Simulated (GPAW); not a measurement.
# Bands of SrAlGeH along high-symmetry lines

SrAlGeH in the trigonal space group P3m1, a = 4.266 Å and c = 4.967 Å. These bands were computed with LDA in GPAW (a plane-wave cutoff of 600 eV). Dots are the computed points. Zero is the top of the valence band.

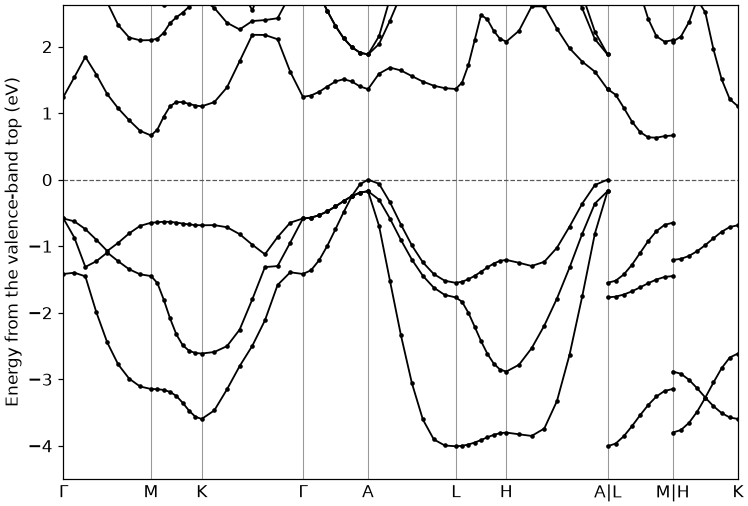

On the lines shown, the highest filled state is at A, the lowest empty one between M and L (about 25 % of the way from M). The gap between them is 0.63 eV and indirect; the smallest vertical gap is 1.31 eV, at M. The top valence bands (3 of them) reach down to −4.0 eV. LDA as a rule gives too small a gap, so the measured one is probably larger. The run leaves out spin–orbit coupling, which splits some of these bands by up to a few tenths of an eV. The structure is taken as given: this run doesn't tell whether it is the form that the compound takes at room conditions.

| point | highest filled (eV) | lowest empty (eV) | difference (eV) |
| --- | --- | --- | --- |
| Γ | −0.58 | 1.24 | 1.83 |
| M | −0.65 | 0.66 | 1.31 |
| K | −0.69 | 1.10 | 1.79 |
| A | 0.00 | 1.36 | 1.36 |
| L | −1.55 | 1.36 | 2.91 |
| H | −1.21 | 2.07 | 3.28 |

Measured cost of this study's runs, whether or not they are used above (GPAW, LDA, SrAlGeH, 4 atoms, cutoff 600 eV), all on 4 MPI ranks of Arm Neoverse V2, shared host:

| run | k-mesh | wall time |
| --- | --- | --- |
| SCF | 6×6×6 | 8.3 s |
| bands | – | 13 s |

Each time is that of one step. Some steps read the files of earlier runs, which need not all be listed here.
